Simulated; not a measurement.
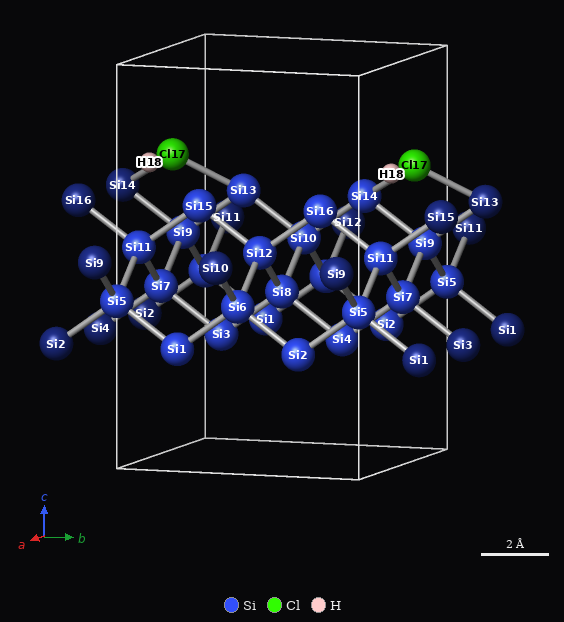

The structure (ball-and-stick view of the cell of the calculation, with the vacuum cut short, seen slightly off an axis; neighbours outside the cell are drawn fainter; atoms are numbered from 1 in the order of the input). An atom can appear more than once, as a periodic image.

**Single-point calculation of Si$_{16}$HCl**

The run: single-point calculation of Si$_{16}$HCl (slab, 18 atoms in the cell). Method and program: DFT PBE, scalar-relativistic, plane waves, PAW, PAW set soft_1, no spin polarisation.

The structure derives from an entry of the Crystallography Open Database. Figures and captions count atoms from 1; the log counts them from 0 in places.

The program's output:
```
Engine: dft, x86_64-unknown-linux-gnu
Pseudopotentials: kind: paw
Pseudopotential: Si, paw, valence charge 4, recommended cutoff 420 eV (normal), [file]
Pseudopotential: Cl, paw, valence charge 7, recommended cutoff 420 eV (normal), [file]
Pseudopotential: H, paw, valence charge 1, recommended cutoff 420 eV (normal), [file]
Functional definition: PBE
  parameter kappa = 0.804
  parameter beta = 0.06672455060314922
  exchange = pbe_x(kappa = kappa, mu = beta*pi^2/3)
  correlation = pbe_c(beta = beta)
Crystal: 18 atoms, lattice volume = 1322.961 Å³
Basis set: ecut = 420 eV, 25797 PW (Γ), exchange–correlation on 108×108×300 points (8 copies of the dense FFT grid, shifted against one another)
Bands: 54, of which v1, the nominal top of the filled ones, is band 36 counted from 1 (35 counted from 0)
Symmetry: 2 space group operations
Space group: Pm (ITA 6), of the structure as read, at distance tolerance 1.1e-4 Å
k-points: 9 of 16 (time reversal used)
Non-local potential: Si, projectors of the file, l = 0: 2, l = 1: 2, l = 2: 1
Non-local potential: Cl, projectors of the file, l = 0: 2, l = 1: 2, l = 2: 1
Non-local potential: H, projectors of the file, l = 0: 2, l = 1: 1
PAW form: soft (Blöchl's): semilocal exchange-correlation on the pseudo side does not see the compensation charge
PAW one-centre angular grid: Si, 110 points (default); XC on 64 Gauss nodes
PAW one-centre angular grid: Cl, 110 points (default); XC on 64 Gauss nodes
PAW one-centre angular grid: H, 110 points (default); XC on 64 Gauss nodes
Initial wavefunctions: pseudopotential atomic-orbital guess
Functional: x = pbe(κ = 0.804, μ = 0.2195149727645171), c = pbe(β = 0.06672455060314922)
SCF iter   1: F=—  HF=-11254.735287 eV  |F-HF|=—  |Δ(HF+E_count)|=         —  Δρ=2.02e-2  dr2=1.03e1  ethr=3.10e-3  p=0.000 e·Å  D=9.22e-8 V/Å  ΔV_dip=-0.00 eV  dr2_dipole=2.19e-1  V_vac-E_F(+/−)=6.07/6.07 eV  ⟨swp⟩=10.8  Hψ=3215  notcnv=0  defer=13
efield: sawtooth ramp at fractional position 0.7792 (placed from the atoms, in the widest stretch of the axis that holds none; the zero of the levels goes with the place), width 0.0400; the density the first Hamiltonian is built on has a dipole p = 0.000 e·Å; the dipole correction subtracts the counter field D = 9.22e-8 V/Å, which shifts the + side's vacuum level by -0.00 eV against the − side's; the planar-averaged density in the ramp window peaks in size at 3.7e-7 e/Å³
preconditioner: auto → LDOS  [metal: Δε(μ)=0.006 eV  Ē_g=6.831 eV  σ=0.050 eV  W_gap=0.06  n_scr=102 (ndim 8)  ℏωp=8.5 eV  f_vac=0.594  D(μ)=10.82/eV (n_scr^D=48)  β→1.0]
SCF iter   2: F=—  HF=-11252.622306 eV  |F-HF|=—  |Δ(HF+E_count)|=    2.11e0  Δρ=6.06e-3  dr2=9.66e-1  ethr=3.10e-3  p=0.099 e·Å  D=1.35e-2 V/Å  ΔV_dip=-0.30 eV  dr2_dipole=1.59e-2  V_vac-E_F(+/−)=5.07/5.37 eV  ⟨swp⟩=3.9  Hψ=1281  notcnv=0  defer=90
SCF iter   3: F=—  HF=-11252.562755 eV  |F-HF|=—  |Δ(HF+E_count)|=   5.96e-2  Δρ=2.88e-3  dr2=3.12e-1  ethr=1.34e-3  p=0.026 e·Å  D=3.53e-3 V/Å  ΔV_dip=-0.08 eV  dr2_dipole=2.66e-2  V_vac-E_F(+/−)=5.26/5.34 eV  ⟨swp⟩=3.1  Hψ=921  notcnv=0  defer=90
SCF iter   4: F=—  HF=-11252.515613 eV  |F-HF|=—  |Δ(HF+E_count)|=   4.71e-2  Δρ=9.94e-4  dr2=3.47e-2  ethr=4.33e-4  p=0.048 e·Å  D=6.54e-3 V/Å  ΔV_dip=-0.14 eV  dr2_dipole=2.03e-3  V_vac-E_F(+/−)=5.17/5.31 eV  ⟨swp⟩=3.0  Hψ=695  notcnv=0  defer=90
SCF iter   5: F=—  HF=-11252.510697 eV  |F-HF|=—  |Δ(HF+E_count)|=   4.92e-3  Δρ=3.06e-4  dr2=3.45e-3  ethr=4.82e-5  p=0.053 e·Å  D=7.18e-3 V/Å  ΔV_dip=-0.16 eV  dr2_dipole=2.24e-4  V_vac-E_F(+/−)=5.13/5.29 eV  ⟨swp⟩=2.1  Hψ=679  notcnv=0  defer=90
SCF iter   6: F=—  HF=-11252.510338 eV  |F-HF|=—  |Δ(HF+E_count)|=   3.59e-4  Δρ=7.15e-5  dr2=1.56e-4  ethr=4.80e-6  p=0.055 e·Å  D=7.51e-3 V/Å  ΔV_dip=-0.17 eV  dr2_dipole=2.51e-6  V_vac-E_F(+/−)=5.11/5.28 eV  ⟨swp⟩=2.0  Hψ=680  notcnv=0  defer=90
SCF iter   7: F=—  HF=-11252.510380 eV  |F-HF|=—  |Δ(HF+E_count)|=   4.20e-5  Δρ=2.86e-5  dr2=2.55e-5  ethr=2.16e-7  p=0.055 e·Å  D=7.50e-3 V/Å  ΔV_dip=-0.17 eV  dr2_dipole=1.11e-6  V_vac-E_F(+/−)=5.11/5.28 eV  ⟨swp⟩=2.0  Hψ=707  notcnv=0  defer=90
SCF iter   8: F=—  HF=-11252.510468 eV  |F-HF|=—  |Δ(HF+E_count)|=   8.79e-5  Δρ=1.01e-5  dr2=2.32e-6  ethr=3.55e-8  p=0.055 e·Å  D=7.52e-3 V/Å  ΔV_dip=-0.17 eV  dr2_dipole=4.42e-8  V_vac-E_F(+/−)=5.11/5.28 eV  ⟨swp⟩=2.7  Hψ=729  notcnv=0  defer=90
SCF iter   9: F=—  HF=-11252.510470 eV  |F-HF|=—  |Δ(HF+E_count)|=   2.10e-6  Δρ=3.20e-6  dr2=3.36e-7  ethr=3.22e-9  p=0.055 e·Å  D=7.52e-3 V/Å  ΔV_dip=-0.17 eV  dr2_dipole=3.59e-8  V_vac-E_F(+/−)=5.11/5.28 eV  ⟨swp⟩=2.2  Hψ=688  notcnv=0  defer=90
SCF iter  10: F=-11252.510471 eV  HF=-11252.510471 eV  |F-HF|=5.52e-8  |Δ(HF+E_count)|=   2.72e-7  Δρ=1.29e-6  dr2=5.21e-8  ethr=1.39e-10  p=0.055 e·Å  D=7.52e-3 V/Å  ΔV_dip=-0.17 eV  dr2_dipole=4.51e-11  V_vac-E_F(+/−)=5.11/5.27 eV  ⟨swp⟩=27.3  Hψ=5481  notcnv=0
SCF 1 converged in 10 iterations: F = -11252.510471 eV  dr2 = 5.21e-8
  greatest PAW one-centre occupation: 0.919 electrons in one spin orbital (limit 2), on the Cl atom at site 16 (counted from 0), in its partial waves of l = 0
```

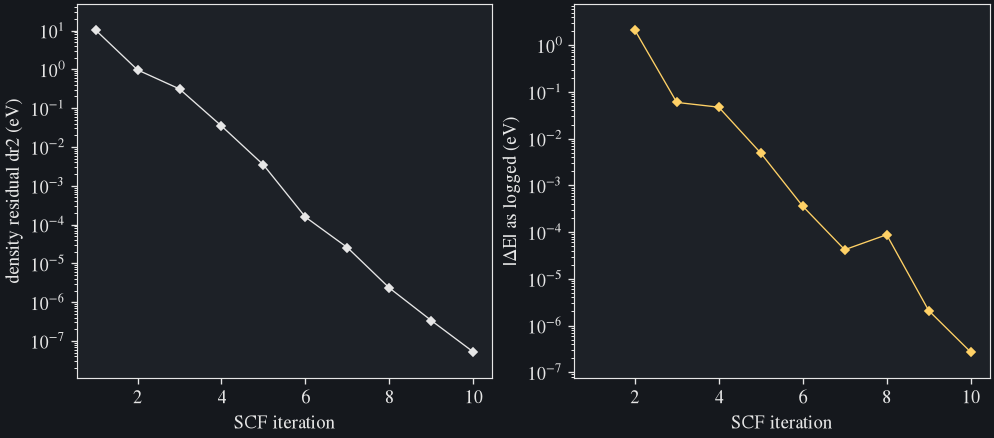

Convergence of the self-consistent field: density residual dr2 and size of the energy change against the SCF iteration. The residual falls at every step.

```
WARN: The output density's exchange-correlation potential varies sharply where the density is thin. Do not read a vacuum level from v_tot or v_xc, or from such a field of the output density. On a cell that repeats whose density bears no net charge and no dipole along the vacuum's axis use v_es (v_loc + v_h of the components); under efield.dipole_correction with no amplitude use v_es + v_field, which holds any external_charges[].barrier, or the levels of the report's work_function block, which leave it out; under a non-zero efield.amplitude the vacuum is tilted and has no level; on a cell that repeats and bears such a dipole with no correction it is tilted too, and efield.dipole_correction with no amplitude gives each side of its ramp a level where efield: is served; in a cell that repeats whose density bears a net charge (total_charge, or a fill off its count) it is curved and has none; of a slab under crystal.periodic whose density bears no net charge use v_es, which has a level on each side, short of where the two are joined; of another it falls or rises all the way out and has none; of a slab beside external_charges read slab_vacuum_level instead, which it has where they leave it neutral. The grid or the basis barely resolves most such structure, and the values can differ between equally converged runs; as a rule a tighter scf.convergence.dr2_threshold does not remove it. Where the density itself ripples (under the LDA too) a higher basis.ecutwfc lessens it. The files hold the spikes' plane waves up to the density's cutoff. Files: v_tot_of_output_density and the like, and their columns of v_z.tsv (output.write_potential); v_xc_of_output_density and the like, and their columns of v_comp_z.tsv (output.write_potential_components). Measured: with its Gaussian average of σ = 0.25 Å subtracted twice, the exchange-correlation potential is over 0.1 eV at 16 of the grid points where the equally averaged density (valence and model cores) is under 1e-3 e/Å³, and 0.169 eV at the most among them, at an averaged density of 8.2e-4 e/Å³. The input density's (outcome.potential() and, of a run that writes arrays, v_tot and v_xc) is over 0.1 eV, so measured, at 21 points of its own thin density, 0.168 eV at the most. See output.write_potential in the manual, Limitations
SCF converged after 10 iterations
Free energy (F): -11252.510471 eV
Harris-Foulkes:  -11252.510471 eV  (|F-HF|=5.52e-8)
Internal energy: -11252.495622 eV  (E = F + TS)
E sigma→0 (E₀):  -11252.503047 eV
Entropy (-TS):   -0.014849 eV (-0.825 meV/atom)
Fermi energy:    -2.240318 eV
Dipole field:    D = 0.007523 V/Å  (p = 0.055002 e·Å, saw-weighted, corrected)
Work function:   Φ+ = 5.1087 eV   Φ− = 5.2750 eV
Levels:          The Fermi level and band energies are counted from a zero that moves with the ramp; work functions are not
--- Per-component energies (eV) ---
  E_band       = -498.431059
  E_kinetic    = 776.939707
  E_local      = -15611.096682  (includes V_loc(G=0)·N_el)
  E_nonlocal   = 395.453360
  E_hartree    = 7412.420422
  E_xc         = -999.195710
  E_vxc        = -863.164252  (∫ρ·V_xc dr)
  E_paw        = -8836.943627  (= ΣΔE_a)
  E_vpaw       = -21.513835  (= ΣTr[D̂ρ^β])
  E_aug_tail   = 0.000119  (compensation charges beyond the density's cutoff)
  E_efield     = 0.000207  (sawtooth field / dipole correction)
  E_vefield    = 0.109437  (∫n·V_field dr)
  E_ewald      = 5609.926582
  E_smearing   = -0.014849  (= −TS)
  E_closure    = 0.000000  (closes the sum)
  Σ components = -11252.510471   (vs F -11252.510471, Δ=0.00e0)
--- Forces (eV/Å), atoms counted from 1 ---
  atom   1  Si     0.08717906    -0.01637648     0.29853369
  atom   2  Si     0.08717906     0.01637648     0.29853369
  atom   3  Si    -0.06554154     0.10328935     0.16983761
  atom   4  Si    -0.06554154    -0.10328935     0.16983761
  atom   5  Si     0.04704678     0.00000000    -0.41712775
  atom   6  Si    -0.03658713     0.00000000    -0.04462669
  atom   7  Si    -0.03923951     0.00000000    -0.09665912
  atom   8  Si     0.08738885     0.00000000    -0.16140062
  atom   9  Si    -0.62724864     0.00000000    -0.97886493
  atom  10  Si     0.59094517     0.00000000    -0.36869552
  atom  11  Si     0.18640625     0.00000000    -0.32104764
  atom  12  Si    -0.22362047     0.00000000    -0.12545204
  atom  13  Si    -0.76506555    -0.36662839    -0.23591592
  atom  14  Si    -0.76506555     0.36662839    -0.23591592
  atom  15  Si     0.05724767    -0.81949826     0.37717986
  atom  16  Si     0.05724767     0.81949826     0.37717986
  atom  17  Cl     0.85516291     0.00000000     1.84327765
  atom  18  H      0.53208926     0.00000000    -0.54863493
  max |Σ_I F_I| component: 3.89e-5 eV/Å
--- Band table (eV; the first three rows and the last of 9) ---
  k-point 0: bands = ["-18.9171", "-13.0592", "-11.6788", "-11.6562", "-11.3541", "-10.9536", "-10.3872", "-9.9611", "-9.6135", "-9.4833", "-9.0320", "-8.7828", "-8.4144", "-8.1218", "-7.7428", "-7.3988", "-7.1112", "-6.7873", "-6.3498", "-5.0798", "-4.9436", "-4.2620", "-4.2176", "-4.0556", "-3.9923", "-3.9253", "-3.5948", "-3.4659", "-3.3992", "-3.3990", "-3.1706", "-3.1096", "-3.0589", "-2.7828", "-2.3925", "-2.2540", "-2.2430", "-1.7031", "-1.4683", "-1.4557", "-1.2839", "-0.7877", "-0.4802", "-0.2671", "-0.1235", "0.3260", "0.3954", "0.4171", "0.5758", "0.6715", "0.8094", "0.8922", "1.3270", "1.9569"]
  k-point 1: bands = ["-18.9168", "-12.9389", "-12.0439", "-11.5355", "-11.2215", "-10.8411", "-10.6180", "-10.1826", "-10.0330", "-9.4791", "-8.7664", "-8.1600", "-8.0990", "-7.9076", "-7.5930", "-7.3377", "-7.1345", "-6.7909", "-6.2107", "-5.2881", "-5.2149", "-4.9012", "-4.5861", "-4.4189", "-4.1742", "-4.0527", "-3.8592", "-3.5376", "-3.3300", "-3.2267", "-3.1656", "-3.0370", "-2.9996", "-2.7218", "-2.4865", "-2.4203", "-2.1024", "-1.8536", "-1.6272", "-1.4669", "-1.2923", "-0.6606", "-0.2505", "0.0531", "0.1598", "0.3179", "0.6022", "0.8587", "1.0092", "1.1854", "1.5114", "1.5256", "1.5979", "1.6644"]
  k-point 2: bands = ["-18.9165", "-12.6516", "-12.5030", "-11.1927", "-11.1637", "-10.8560", "-10.7818", "-10.5326", "-10.4105", "-9.1644", "-8.3996", "-8.0936", "-7.9947", "-7.5231", "-7.4509", "-7.1560", "-6.8594", "-6.8486", "-5.7506", "-5.5438", "-5.5240", "-5.3277", "-5.1545", "-4.9857", "-4.9524", "-4.2509", "-3.7355", "-3.6137", "-3.3871", "-2.9849", "-2.9356", "-2.8325", "-2.6999", "-2.6101", "-2.3692", "-2.2883", "-2.2723", "-2.2111", "-2.0530", "-1.4826", "-1.2843", "-0.4868", "-0.2637", "0.0050", "0.1569", "0.5580", "0.5927", "1.1513", "1.5654", "1.6981", "1.7632", "1.8017", "1.8876", "1.9566"]
  k-point 8: bands = ["-18.9163", "-12.2182", "-12.1301", "-12.0743", "-12.0527", "-10.5793", "-10.5001", "-10.3114", "-10.3071", "-9.0622", "-8.2741", "-8.0576", "-8.0569", "-7.4924", "-7.2368", "-7.0620", "-6.4011", "-6.2926", "-6.2276", "-5.8519", "-5.3848", "-5.1996", "-5.1580", "-5.1122", "-5.0664", "-4.9211", "-4.8875", "-3.9786", "-3.1280", "-2.8714", "-2.8226", "-2.6928", "-2.6190", "-2.5742", "-2.3468", "-2.2866", "-1.9576", "-1.7483", "-1.5833", "-1.5675", "-1.3054", "-1.2642", "-1.0237", "-0.8826", "-0.6157", "1.6186", "1.7391", "1.9503", "2.0073", "2.1148", "2.1888", "2.2100", "2.2697", "2.2937"]
```

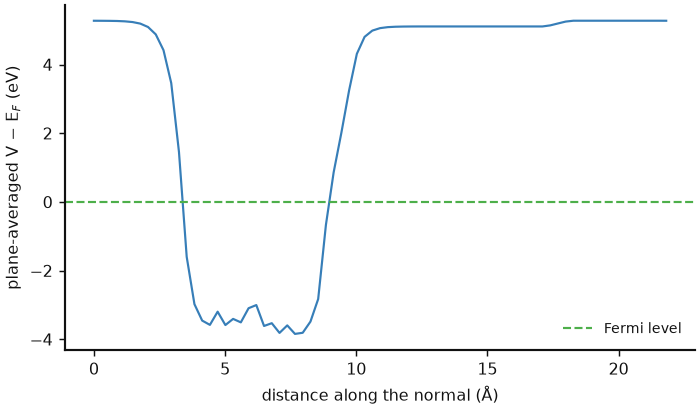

Plane average of the electrostatic potential energy of an electron across the cell, from the Fermi level. The vacuum level lies 5.11 eV above the Fermi level on the upper side and 5.28 eV on the lower.

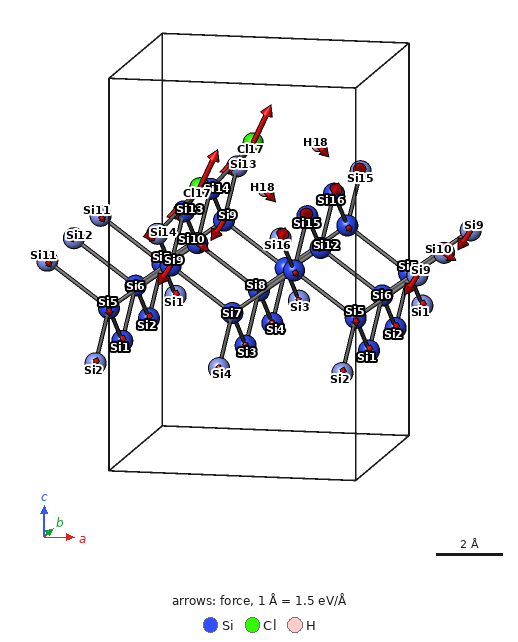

Forces on the atoms as red arrows (ball-and-stick view of the cell of the calculation, with the vacuum cut short, seen slightly off an axis; neighbours outside the cell are drawn fainter; atoms are numbered from 1 in the order of the input); the smallest are left out. The largest act on Cl17 (2.03 eV/Å); Si9 (1.16 eV/Å); Si15, Si16 (0.90 eV/Å); Si13, Si14 (0.88 eV/Å), among others. The geometry is not a stationary point of this energy.

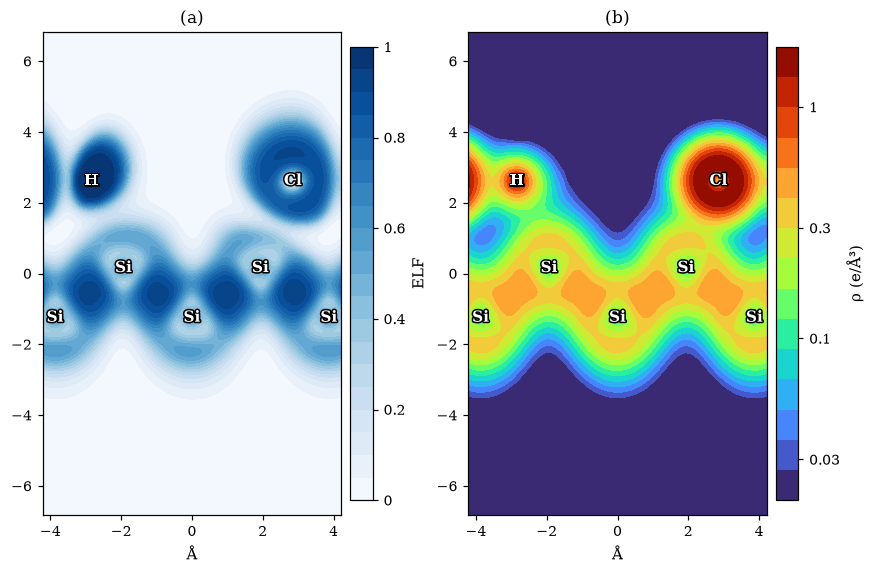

(a) electron localisation function; (b) valence pseudo-density on the (010) plane of the calculation cell, a cut from vacuum to vacuum. Atoms in the plane: Si, Cl and H. The density dies away to nearly zero in the vacuum. In a PAW calculation such maps are meaningful between the atoms, not at the nuclei.

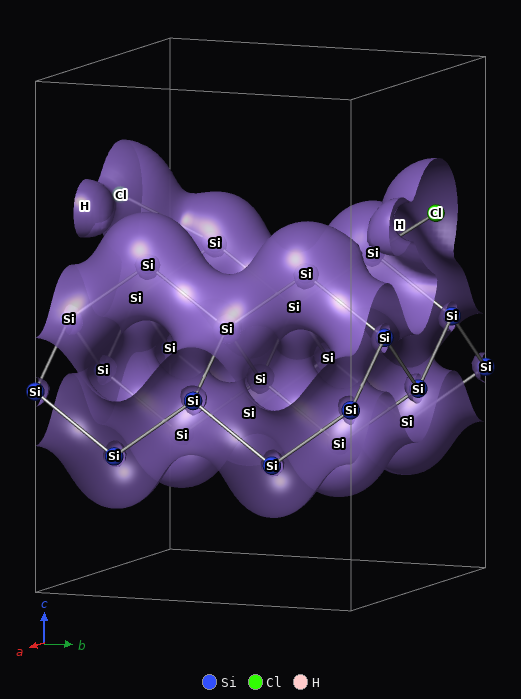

Isosurface of the valence pseudo-density at 0.2 e/Å³ (purple), seen slightly off an axis. Sticks mark near contacts. At this value the density is joined into sheets; it holds about 70 % of the electrons treated as valence. On the grid the lowest density along these lines, outside the cores, is 0.3 e/Å³ (Cl–H, 2.03 Å), 0.51 e/Å³ (Si–Si, 2.35 Å) and 0.36 e/Å³ (Si–Cl, 2.42 Å).

This output came from the following input.

The input:
```yaml
crystal:
  lattice:
    - [7.7350711403, 0.0, 0.0]
    - [0.0, 7.7350711403, 0.0]
    - [0.0, 0.0, 22.1115149602]
  atoms:
    - { symbol: Si, position: [0.0, 0.25, 0.1809012185] }
    - { symbol: Si, position: [0.0, 0.75, 0.1809012185] }
    - { symbol: Si, position: [0.5, 0.25, 0.1809012185] }
    - { symbol: Si, position: [0.5, 0.75, 0.1809012185] }
    - { symbol: Si, position: [0.0, 0.0, 0.2427414098] }
    - { symbol: Si, position: [0.0, 0.5, 0.2427414098] }
    - { symbol: Si, position: [0.5, 0.0, 0.2427414098] }
    - { symbol: Si, position: [0.5, 0.5, 0.2427414098] }
    - { symbol: Si, position: [0.25, 0.0, 0.306198533] }
    - { symbol: Si, position: [0.25, 0.5, 0.306198533] }
    - { symbol: Si, position: [0.75, 0.0, 0.306198533] }
    - { symbol: Si, position: [0.75, 0.5, 0.306198533] }
    - { symbol: Si, position: [0.25, 0.25, 0.3668457351] }
    - { symbol: Si, position: [0.25, 0.75, 0.3668457351] }
    - { symbol: Si, position: [0.75, 0.25, 0.3668457351] }
    - { symbol: Si, position: [0.75, 0.75, 0.3668457351] }
    - { symbol: Cl, position: [0.3684562842, 1.0, 0.4174980763] }
    - { symbol: H, position: [0.6315437158, 1.0, 0.4174980763] }
basis:
  ecutwfc: 420
kpoints:
  mp_grid: { grid: [4, 4, 1] }
hamiltonian:
  xc: pbe
  pseudopotentials: { kind: paw, paw: { folder: soft_1 } }
scf:
  occupations: { method: gaussian, width: 0.05 }
output:
  forces: true
  eigenvalues: true
  write_density: true
  write_potential: true
  elf: true
  volumetric_format: npy
efield:
  axis: 3
  dipole_correction: true
  ramp_width: 0.04
```

Command:
```bash
dft run input.yaml --threads 1 --pin off --max-ram 3072MiB --backend cpu --events-out ev --progress --plain --runs-dir out
```

Results in brief:

- outcome: converged
- electrons treated: 72
- free energy: −11252.5105 eV
- work function, top face: 5.11 eV
- work function, bottom face: 5.28 eV
- Fermi energy: −2.240 eV
- gap on the k-point mesh: none (metallic)
- work function (upper face): 5.11 eV
- largest force (length of the vector): 2.032 eV/Å
- hardware: 1 thread of Intel Xeon @ 2.50GHz (Skylake/Cascade Lake), 32 GiB of memory available, shared host
- wall time: 71 s
- peak memory: 1.3 GiB

Notes:

Warnings of the run: the exchange-correlation potential is rough where the density is thin.
